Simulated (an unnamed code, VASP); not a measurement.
**Cross-check of CaF2 (Fluorite) between VASP and the unnamed code**

Wanted: the spread between two codes on one cell, functional and k mesh.

Main program and level: unnamed code; plane waves, with VASP 6.6.1 beside it; relaxation of cell and atoms at r2SCAN and relaxation of cell and atoms at PBE with D3(BJ).

## (1) The structure

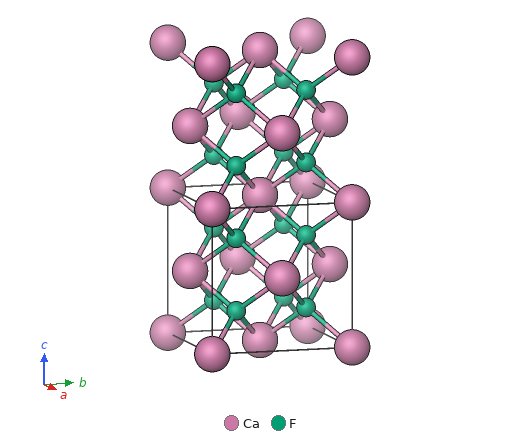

Start, viewed slightly off an axis; calcium pink, fluorine teal. 1×1×2 cells are drawn. This picture shows the conventional cell, with its axes. Some periodic images of atoms are drawn too.

Coordinates:

```xyz
3
Lattice="0.0000 2.7310 2.7310 2.7310 0.0000 2.7310 2.7310 2.7310 0.0000" Properties=species:S:1:pos:R:3 pbc="T T T"
Ca    0.0000    0.0000    0.0000
F     1.3655    1.3655    1.3655
F     4.0965    4.0965    4.0965
```

## (2) VASP: relaxation of cell and atoms, r2SCAN

The relaxed volume is the usual yardstick between codes: its relative difference is about their pressure difference at one cell divided by the bulk modulus.

Lines of VASP's logs that name or quote its potential files are left out.

INCAR

```
SYSTEM = CaF2
PREC = Accurate
ENCUT = 560
EDIFF = 1E-06
NELM = 100
ISMEAR = -1
SIGMA = 0.05
LREAL = .FALSE.
ALGO = Normal
METAGGA = R2SCAN
LASPH = .TRUE.
NBANDS = 18
LORBIT = 11
LWAVE = .FALSE.
LCHARG = .FALSE.
KPAR = 4
IBRION = 2
NSW = 60
ISIF = 3
EDIFFG = -0.01
```

POSCAR

```
CaF2
1.0
    0.0000000000      2.7310000000      2.7310000000
    2.7310000000      0.0000000000      2.7310000000
    2.7310000000      2.7310000000      0.0000000000
Ca F
1 2
Direct
    0.0000000000      0.0000000000      0.0000000000
    0.2500000000      0.2500000000      0.2500000000
    0.7500000000      0.7500000000      0.7500000000
```

KPOINTS

```
Automatic mesh
0
Gamma
8 8 8
0 0 0
```

The projector-augmented-wave data sets are Ca_sv and F (PBE family, release 64).

Command:

```sh
$ mpirun -np 4 vasp_std
```

Numbers of over 12 decimals in the logs are rounded to 6 here.

Log:

```text
[banner, memory and clock lines left out]
running    4 mpi-ranks, on    1 nodes
 distrk:  each k-point on    1 cores,    4 groups
 distr:  one band on    1 cores,    1 groups

 POSCAR found type information on POSCAR CaF
 POSCAR found :  2 types and       3 ions
|                                                                             |
|               ----> ADVICE to this user running VASP <----                  |
|                                                                             |
|     You enforced a specific xc type in the INCAR file but a different       |
|     [... a line on the potential file left out ...]
|     I HOPE YOU KNOW WHAT YOU ARE DOING!                                     |
|                                                                             |

 LDA part: xc-table for (None), standard interpolation
 POSCAR, INCAR and KPOINTS ok, starting setup
 FFT: planning ... GRIDC
 FFT: planning ... GRID_SOFT
 FFT: planning ... GRID
 WAVECAR not read
 entering main loop
       N       E                     dE             d eps       ncg     rms          rms(c)
DAV:   1     0.224761510102E+03    0.22476E+03   -0.14380E+04  1044   0.146E+03
DAV:   2    -0.219958386868E+02   -0.24676E+03   -0.23863E+03  1274   0.386E+02
DAV:   3    -0.333089480333E+02   -0.11313E+02   -0.11281E+02  1186   0.901E+01
DAV:   4    -0.337623032753E+02   -0.45336E+00   -0.45263E+00  1742   0.133E+01
DAV:   5    -0.337657204586E+02   -0.34172E-02   -0.34169E-02  1176   0.133E+00    0.703E+00
DAV:   6    -0.259224839041E+02    0.78432E+01   -0.27686E+00  1400   0.157E+01    0.302E+00
DAV:   7    -0.259502108610E+02   -0.27727E-01   -0.10645E+00  1206   0.748E+00    0.204E+00
DAV:   8    -0.259890783872E+02   -0.38868E-01   -0.57216E-01  1080   0.619E+00    0.137E+00
DAV:   9    -0.259519118687E+02    0.37167E-01   -0.21118E-01  1108   0.351E+00    0.100E-01
DAV:  10    -0.259522215120E+02   -0.30964E-03   -0.55118E-03  1422   0.753E-01    0.131E-01
DAV:  11    -0.259521362080E+02    0.85304E-04   -0.24841E-03  1096   0.384E-01    0.443E-02
DAV:  12    -0.259520965237E+02    0.39684E-04   -0.20001E-04  1252   0.115E-01    0.444E-03
DAV:  13    -0.259520964941E+02    0.29569E-07   -0.11083E-05  1268   0.274E-02    0.471E-03
DAV:  14    -0.259520958084E+02    0.68573E-06   -0.14933E-06   656   0.942E-03
   1 F= -.25952096E+02 E0= -.25952096E+02  d E =-.259521E+02
 curvature:   0.00 expect dE= 0.000E+00 dE for cont linesearch  0.000E+00
 trial: gam= 0.00000 g(F)=  0.266E-47 g(S)=  0.943E-03 ort = 0.000E+00 (trialstep = 0.100E+01)
 search vector abs. value=  0.943E-03
 bond charge predicted
       N       E                     dE             d eps       ncg     rms          rms(c)
DAV:   1    -0.259624775930E+02   -0.10381E-01   -0.23063E-01  1132   0.467E+00    0.751E-01
DAV:   2    -0.259534814923E+02    0.89961E-02   -0.35505E-02  1104   0.150E+00    0.198E-01
DAV:   3    -0.259526241467E+02    0.85735E-03   -0.14057E-03  1392   0.423E-01    0.791E-02
DAV:   4    -0.259524788584E+02    0.14529E-03   -0.74503E-04  1660   0.230E-01    0.222E-02
DAV:   5    -0.259524801434E+02   -0.12849E-05   -0.10059E-05  1172   0.317E-02    0.213E-02
DAV:   6    -0.259525068212E+02   -0.26678E-04   -0.18713E-05  1674   0.413E-02    0.518E-03
DAV:   7    -0.259525112005E+02   -0.43793E-05   -0.27663E-06  1556   0.107E-02    0.333E-03
DAV:   8    -0.259525127768E+02   -0.15762E-05   -0.11186E-07   588   0.300E-03    0.194E-03
DAV:   9    -0.259525128758E+02   -0.99004E-07   -0.14815E-07   528   0.350E-03
   2 F= -.25952513E+02 E0= -.25952513E+02  d E =-.417067E-03
 trial-energy change:   -0.000417  1 .order   -0.000421   -0.000943    0.000101
 step:   0.9030(harm=  0.9030)  dis= 0.00000  next Energy=   -25.952522 (dE=-0.426E-03)
 reached required accuracy - stopping structural energy minimisation
```

Parts of OUTCAR (step 2):

```text
ion  position               nearest neighbor table
   1  0.000  0.000  0.000-   3 2.37   3 2.37   3 2.37   2 2.37   3 2.37   2 2.37   2 2.37   2 2.37

  LATTYP: Found a face centered cubic cell.
 ALAT       =     5.4620000000

 Subroutine GETGRP returns: Found 48 space group operations
 (whereof 48 operations were pure point group operations)

The static configuration has the point symmetry O_h .

 Found     29 irreducible k-points:

   k-points           NKPTS =     29   k-points in BZ     NKDIM =     29   number of bands    NBANDS=     18

   dimension x,y,z NGX =    30 NGY =   30 NGZ =   30
   dimension x,y,z NGXF=    60 NGYF=   60 NGZF=   60

   ENCUT  =  560.0 eV  41.16 Ry    6.42 a.u.   7.45  7.45  7.45*2*pi/ulx,y,z

   NELECT =      24.0000    total number of electrons

 k-points in reciprocal lattice and weights: Automatic mesh
   0.00000000  0.00000000  0.00000000       0.002
   0.12500000  0.00000000  0.00000000       0.016
   0.25000000  0.00000000  0.00000000       0.016
   0.37500000  0.00000000  0.00000000       0.016
   0.50000000  0.00000000  0.00000000       0.008
   0.12500000  0.12500000  0.00000000       0.012
   0.25000000  0.12500000  0.00000000       0.047
   0.37500000  0.12500000  0.00000000       0.047
   0.50000000  0.12500000  0.00000000       0.047
[...]
-0.37500000  0.50000000  0.12500000       0.023
  -0.25000000  0.50000000  0.25000000       0.012

 average (electrostatic) potential at core
       1 -49.6976       2 -81.2475       3 -81.2475

 E-fermi :  -0.4288

 k-point     1 :       0.0000    0.0000    0.0000
  band No.  band energies     occupation
    ...
      8      -3.6256      2.00000
      9      -3.6256      2.00000
     10      -1.7648      2.00000
     11      -1.7648      2.00000
     12      -1.7648      2.00000
     13       6.4807      0.00000
     14       8.5249      0.00000
     15       8.5249      0.00000
     16      10.7054      0.00000
     17      10.7054      0.00000
    ...

 k-point     2 :       0.1250    0.0000    0.0000
  band No.  band energies     occupation
    ...
      8      -3.5549      2.00000
      9      -3.4979      2.00000
     10      -1.9405      2.00000
     11      -1.8356      2.00000
     12      -1.8356      2.00000
     13       6.8766      0.00000
     14       8.5539      0.00000
     15       8.5539      0.00000
     16      10.5519      0.00000
     17      10.6637      0.00000
    ...

 k-point     3 :       0.2500    0.0000    0.0000
  band No.  band energies     occupation
    ...
      8      -3.3689      2.00000
      9      -3.1953      2.00000
     10      -2.3127      2.00000
     11      -2.0166      2.00000
     12      -2.0166      2.00000
     13       7.7767      0.00000
     14       8.6237      0.00000
     15       8.6237      0.00000
     16      10.2972      0.00000
     17      10.5638      0.00000
    ...

  Total        0.0150284      0.0150284      0.0150284      0.0000000      0.0000000      0.0000000
  in kB        0.5950611      0.5950611      0.5950611      0.0000000      0.0000000      0.0000000
  external PRESSURE =       0.5950611 kB  Pullay stress =       0.0000000 kB

  energy-cutoff  :      560.00
  volume of cell :       40.46
      direct lattice vectors                 reciprocal lattice vectors
     0.000000000  2.724858599  2.724858599    -0.183495760  0.183495760  0.183495760
     2.724858599  0.000000000  2.724858599     0.183495760 -0.183495760  0.183495760
     2.724858599  2.724858599 -0.000000000     0.183495760  0.183495760 -0.183495760

 POSITION                                       TOTAL-FORCE (eV/Angst)
 -----------------------------------------------------------------------------------
      2.72486      5.44972      2.72486        -0.000000      0.000000     -0.000000
      1.36243      1.36243      1.36243         0.000000     -0.000000      0.000000
      4.08729      4.08729      4.08729        -0.000000      0.000000     -0.000000
 -----------------------------------------------------------------------------------
    total drift:                               -0.000000     -0.000000      0.000000

  FREE ENERGIE OF THE ION-ELECTRON SYSTEM (eV)
  ---------------------------------------------------
  free  energy   TOTEN  =       -25.9525128758 eV

  energy  without entropy=      -25.9525128757  energy(sigma->0) =      -25.95251288

 reached required accuracy - stopping structural energy minimisation

 total charge
# of ion       s       p       d       tot
------------------------------------------
    1        2.018   5.872   0.198   8.088
    2        1.734   4.419   0.000   6.153
    3        1.734   4.419   0.000   6.153
--------------------------------------------------
tot          5.486  14.710   0.198  20.394

[... 3 further parts left out ...]
```

CONTCAR:

```
CaF2
   1.00000000000000
     0.0000000000000000    2.7248585991327019    2.7248585991327019
     2.7248585991327019    0.0000000000000000    2.7248585991327019
     2.7248585991327019    2.7248585991327019   -0.0000000000000000
  Ca              F
     1     2
Direct
     1.0000000000000000    0.0000000000000000    1.0000000000000000
     0.2500000000000000    0.2500000000000000    0.2500000000000000
     0.7500000000000000    0.7500000000000000    0.7500000000000000
```

## (3) the unnamed code: relaxation of cell and atoms, r2SCAN

The unnamed code runs on its default PAW (the set named soft_2) files.

The same cell, functional, mesh and smearing now go to the unnamed code, which takes its cutoff from its data sets.

input.yaml

```yaml
crystal:
  lattice:
    - [0.0, 2.731, 2.731]
    - [2.731, 0.0, 2.731]
    - [2.731, 2.731, 0.0]
  atoms:
    - { symbol: Ca, position: [0.0, 0.0, 0.0] }
    - { symbol: F, position: [0.25, 0.25, 0.25] }
    - { symbol: F, position: [0.75, 0.75, 0.75] }
hamiltonian:
  xc: r2scan
  pseudopotentials: { kind: paw }
kpoints:
  mp_grid: { grid: [8, 8, 8] }
scf:
  occupations: { method: fermi_dirac, width: 0.05 }
relax:
  f_tol: 0.01
  max_steps: 60
  cell: { stress_tol: 0.05 }
output:
  forces: true
  stress: true
```

Command:

```sh
$ dft run input.yaml --threads 4 --pin off --max-ram 9216MiB --backend cpu --events-out ev --progress --plain --runs-dir out
```

Log:

```text
Engine: dft, x86_64-unknown-linux-gnu
Pseudopotentials: kind: paw
Pseudopotential: Ca, paw, valence charge 10, recommended cutoff 500 eV (meta_gga), Ca.paw
Pseudopotential: F, paw, valence charge 7, recommended cutoff 500 eV (meta_gga), F.paw
Functional definition: r2SCAN
  parameter k0 = 0.174
  parameter k1 = 0.065
  parameter a1 = 4.9479
  exchange = r2scan_x(k0 = k0, k1 = k1, a1 = a1)
  correlation = r2scan_c
Crystal: 3 atoms, lattice volume = 40.738 Å³
Basis set: ecut = 500 eV, 1037 PW (Γ), exchange–correlation on 120×120×120 points (64 copies of the dense FFT grid, shifted against one another)
Bands: 16, of which v1, the nominal top of the filled ones, is band 12 counted from 1 (11 counted from 0)
Symmetry: 48 space group operations
Space group: Fm-3m (ITA 225), of the structure as read, at distance tolerance 3.4e-5 Å
k-points: 29 of 512
Non-local potential: Ca, projectors of the file, l = 0: 3, l = 1: 2, l = 2: 2
Non-local potential: F, projectors of the file, l = 0: 2, l = 1: 2, l = 2: 1
PAW form: soft (Blöchl's): semilocal exchange-correlation on the pseudo side does not see the compensation charge
PAW frozen core: Ca, regenerated for the run's functional (the file was generated under x = pbe(κ = 0.804, μ = 0.219515), c = pbe(β = 0.066725))
PAW frozen core: F, regenerated for the run's functional (the file was generated under x = pbe(κ = 0.804, μ = 0.219515), c = pbe(β = 0.066725))
PAW one-centre angular grid: Ca, 302 points (default); XC on 160 Gauss nodes
PAW one-centre angular grid: F, 302 points (default); XC on 160 Gauss nodes
Initial density: superposition of atomic densities (neutral atoms: chi_scale 0, normalization atom), corrected by the library's trained network
Initial wavefunctions: pseudopotential atomic-orbital guess
Functional: x = r2scan, c = r2scan; τ floored in thin density (d = 2e-4 eV/Å³)
SCF iter   1: F=—  HF=-3448.048320 eV  |F-HF|=—  |Δ(HF+E_count)|=         —  Δρ=1.01e-2  dr2=4.01e-2  dr2_τ=6.93e-2  ethr=1.77e-3  ⟨swp⟩=6.6  Hψ=2851  notcnv=0
preconditioner: auto → none  [insulator: Δε(μ)=8.241 eV  Ē_g=19.778 eV  σ=0.050 eV  W_gap=1.00  n_scr=14 (ndim 8)  ℏωp=27.3 eV  f_vac=0.116  D(μ)=0.00/eV (n_scr^D=0)  ε∞_Penn≈2.9]
SCF iter   2: F=—  HF=-3448.119213 eV  |F-HF|=—  |Δ(HF+E_count)|=   7.09e-2  Δρ=6.29e-3  dr2=5.23e-3  dr2_τ=1.53e-3  ethr=1.67e-4  ⟨swp⟩=2.7  Hψ=1163  notcnv=0
SCF iter   3: F=—  HF=-3448.117976 eV  |F-HF|=—  |Δ(HF+E_count)|=   1.24e-3  Δρ=1.79e-3  dr2=5.03e-4  dr2_τ=1.08e-4  ethr=2.18e-5  ⟨swp⟩=2.0  Hψ=842  notcnv=0
SCF iter   4: F=—  HF=-3448.117925 eV  |F-HF|=—  |Δ(HF+E_count)|=   5.07e-5  Δρ=3.98e-4  dr2=1.73e-5  dr2_τ=7.19e-6  ethr=2.09e-6  ⟨swp⟩=2.0  Hψ=671  notcnv=0
SCF iter   5: F=—  HF=-3448.117930 eV  |F-HF|=—  |Δ(HF+E_count)|=   4.92e-6  Δρ=3.57e-5  dr2=1.40e-7  dr2_τ=4.66e-8  ethr=7.22e-8  ⟨swp⟩=2.0  Hψ=769  notcnv=0
SCF iter   6: F=-3448.117930 eV  HF=-3448.117930 eV  |F-HF|=5.37e-11  |Δ(HF+E_count)|=   1.38e-7  Δρ=2.25e-6  dr2=6.61e-10  dr2_τ=1.64e-10  ethr=4.17e-10  ⟨swp⟩=4.0  Hψ=1501  notcnv=0
SCF 1 converged in 6 iterations: F = -3448.117930 eV  dr2 = 6.61e-10
  greatest PAW one-centre occupation: 0.995 electrons in one spin orbital (limit 2), on the Ca atom at site 0 (counted from 0), in its partial waves of l = 0
relax step   1: F+E_penalty+E_count = -3448.11793038 eV  Δ(F+E_penalty+E_count) = +0.000e0 eV  max|allowed force component| = 5.011e-18 eV/Å  Δτ_max = 0.0000 Å  P = -1.093 GPa  Ω = 40.738 Å³  (6 SCF iters, dr2 threshold 1.00e-7 eV, accepted)
[...]
relax step   2: F+E_penalty+E_count = -3448.11996989 eV  Δ(F+E_penalty+E_count) = -2.040e-3 eV  max|allowed force component| = 3.277e-17 eV/Å  Δτ_max = 0.0000 Å  P = -0.163 GPa  Ω = 40.299 Å³  energy of the carried Pulay correction = +3.068e-4 eV  (5 SCF iters, dr2 threshold 3.00e-7 eV, accepted)
[...]
relax step   3: F+E_penalty+E_count = -3448.12006188 eV  Δ(F+E_penalty+E_count) = -9.199e-5 eV  max|allowed force component| = 3.932e-17 eV/Å  Δτ_max = 0.0000 Å  P = +0.003 GPa  Ω = 40.223 Å³  energy of the carried Pulay correction = +3.606e-4 eV  (4 SCF iters, dr2 threshold 6.67e-8 eV, accepted)
[...]
relax step   4: F+E_penalty+E_count = -3448.11967078 eV  Δ(F+E_penalty+E_count) = +3.911e-4 eV  max|allowed force component| = 3.084e-17 eV/Å  Δτ_max = 0.0000 Å  P = +0.014 GPa  Ω = 40.223 Å³  stress off target by 1.41e-2 GPa  SCF on the basis re-selected at this cell (its energy is not comparable with the rows above)  (5 SCF iters)
basis re-selected at this cell: Δ(F+E_penalty+E_count) = +3.911e-4 eV, ΔP = +0.011 GPa vs the last step (what re-selecting the basis moved, of the pressure what is left beyond the Pulay correction that the steps carried, after the strain that the cell walked since its last selection, with what the two solves' SCF thresholds leave and, on support functions, any second-order correction that the steps lacked; it is no m [...]
SCF converged after 5 iterations
Free energy (F): -3448.119671 eV
Harris-Foulkes:  -3448.119671 eV  (|F-HF|=4.09e-12)
Internal energy: -3448.119671 eV  (E = F + TS)
E sigma→0 (E₀):  -3448.119671 eV
Fermi energy:    6.954583 eV
--- Per-component energies (eV) ---
  E_band       = -206.273864
  E_kinetic    = 697.099351
  E_local      = -1780.105168  (includes V_loc(G=0)·N_el)
  E_nonlocal   = 208.410233
  E_hartree    = 634.558948
  E_xc         = -297.510826
  E_vxc        = -429.501089  (∫ρ·V_xc dr)
  E_paw        = -1269.964097  (= ΣΔE_a)
  E_vpaw       = -200.192750  (= ΣTr[D̂ρ^β])
  E_aug_tail   = 0.002145  (compensation charges beyond the density's cutoff)
  E_vtau       = 28.895497  (kinetic-family band-sum trace: ∫τ·v_τ [+ j·A + Jᵃ·Aᵃ] dr)
  E_ewald      = -1640.326810
  E_core_change = -0.283448  (= ΣΔE_core)
  E_smearing   = -0.000000  (= −TS)
  E_closure    = -0.000000  (closes the sum)
  Σ components = -3448.119671   (vs F -3448.119671, Δ=0.00e0)
--- Forces (eV/Å), atoms counted from 1 ---
  atom   1  Ca     0.00000000    -0.00000000    -0.00000000
  atom   2  F     -0.00000000     0.00000000     0.00000000
  atom   3  F      0.00000000    -0.00000000    -0.00000000
  max |Σ_I F_I| component: 8.10e-18 eV/Å
--- Stress (GPa, compression-positive) ---
        0.014058       0.000000      -0.000000
        0.000000       0.014058       0.000000
       -0.000000       0.000000       0.014058
  P = ⅓ Tr σ = 0.0141 GPa (0.141 kbar)
--- Relaxed structure (3 steps of the walk, 3 accepted, 1 SCFs on fresh bases) ---
  F+E_penalty+E_count = -3448.11967078 eV   max|allowed force component| = 3.084e-17 eV/Å   (the final SCF, on the basis selected at the relaxed cell)
  cell:  # Å, volume = 40.2229 Å³
    - [0, 2.719451, 2.719451]
    - [2.719451, 0, 2.719451]
    - [2.719451, 2.719451, 0]
  atoms:
    - { symbol: Ca, position: [0, 0, 0] }
    - { symbol: F, position: [0.25, 0.25, 0.25] }
    - { symbol: F, position: [0.750000, 0.750000, 0.750000] }
```

It took 2.3 s on 4 threads of Intel Xeon Platinum 8488C (Sapphire Rapids), shared host; peak memory 0.49 GiB.

## (4) Differences

Known differences besides the PAW data sets themselves: VASP keeps PBE cores, the unnamed code makes them for the functional; both relaxations stop at a tolerance, which leaves soft axes loose, and VASP keeps its plane-wave basis; the cutoff is 500 eV in the unnamed code and 560 eV in VASP; the unnamed code adds a Pulay correction to the stress that steers its cell, VASP none. Total energies have different zeros and are not compared.

Both answers:

```csv
quantity,unnamed code,VASP,difference
volume (Å³),40.22,40.46,-0.59 %
"edge a after relaxation, in the typed setting (Å)",3.846,3.853,-0.20 %
```

The walks stopped with 0.01 GPa left in the unnamed code and 0.06 GPa in VASP; each walk ends within a tolerance, so the volume difference is uncertain by about these residues over the bulk modulus, most in soft cells.

(Part 1 of 2 ends here.)

[Lines on the potential files, build, host, timing and source positions are cut from VASP's logs without a mark.]

[Logs are printed without paths, hosts, clocks, repeated set-up lines and the standing remarks that a program may print on its own settings, such as how far it seeks lower states.]

[Hosts, paths, dates, database ids (printed as entryN), source tags and the programs' standing remarks are cut or masked in the printed files.]
